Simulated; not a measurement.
# Surface bands of Lu(001)

A film of Lu (space group P6₃/mmc) with (001) faces, 6 atomic planes thick (a = 3.503 Å in the plane). Left: states weighed by their share in the top layers of the slab and the vacuum above. Right: by their share in a slice in the middle. Taken from a PBE calculation by the program (a plane-wave cutoff of 420 eV and 12 × 12 × 1 k-points). Zero is the Fermi level.

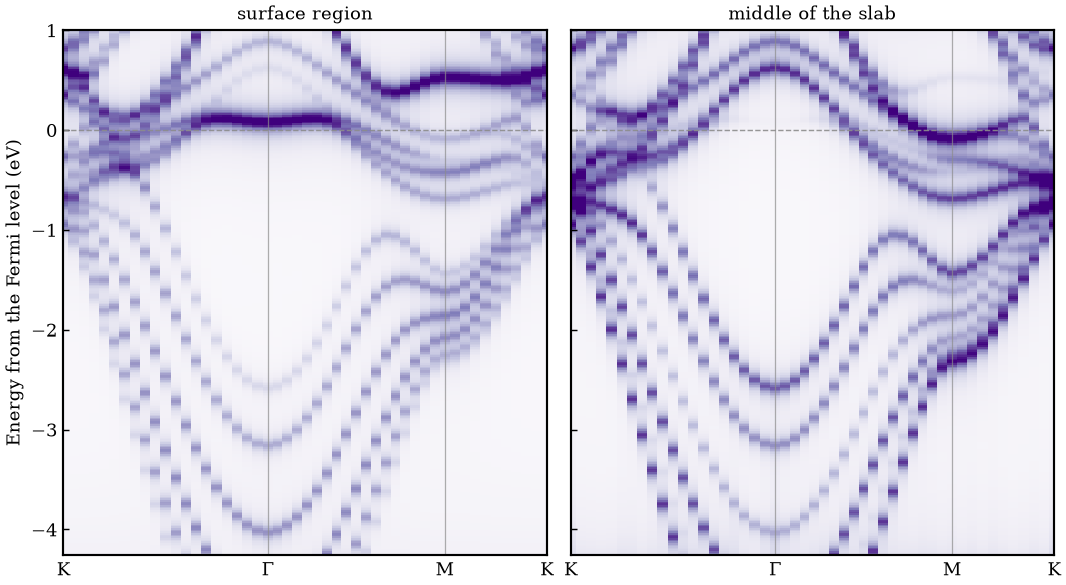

The most surface-bound level at the labelled points is the one at 0.60 eV at K, with 94 % of its weight in the two outer regions.

| point | energy (eV) | weight in the two outer regions (%) | weight in the middle region (%) |
| --- | --- | --- | --- |
| K | 0.60 | 94 | 0 |
| M | 0.52 | 93 | 1 |
| Γ | 0.08 | 90 | 0 |

That is how surface states and resonances show up in a slab. For comparison, half of all levels shown have more than 38 % of their weight in the outer regions and more than 14 % in the middle one. In a film of 6 planes other surface states can reach the middle too and so miss this list.

Bulk bands come out as bundles of lines, one for each standing wave across the film, where a thick crystal would show a filled area. For this picture levels are drawn 100 meV wide (full width at half height), and joined by number between the computed points, so a crossing can look like a narrow gap; dark means much weight. Each panel has its own colour scale. Spin–orbit coupling is left out; it splits the Lu 4f level in two, over 1 eV apart. PBE also puts this level too high.

The run (SCF, states at listed k-points and DOS, PBE, Lu, 6 atoms, k-mesh 12×12×1, cutoff 420 eV) took 29 s on 4 threads of Arm Neoverse V1, shared host.
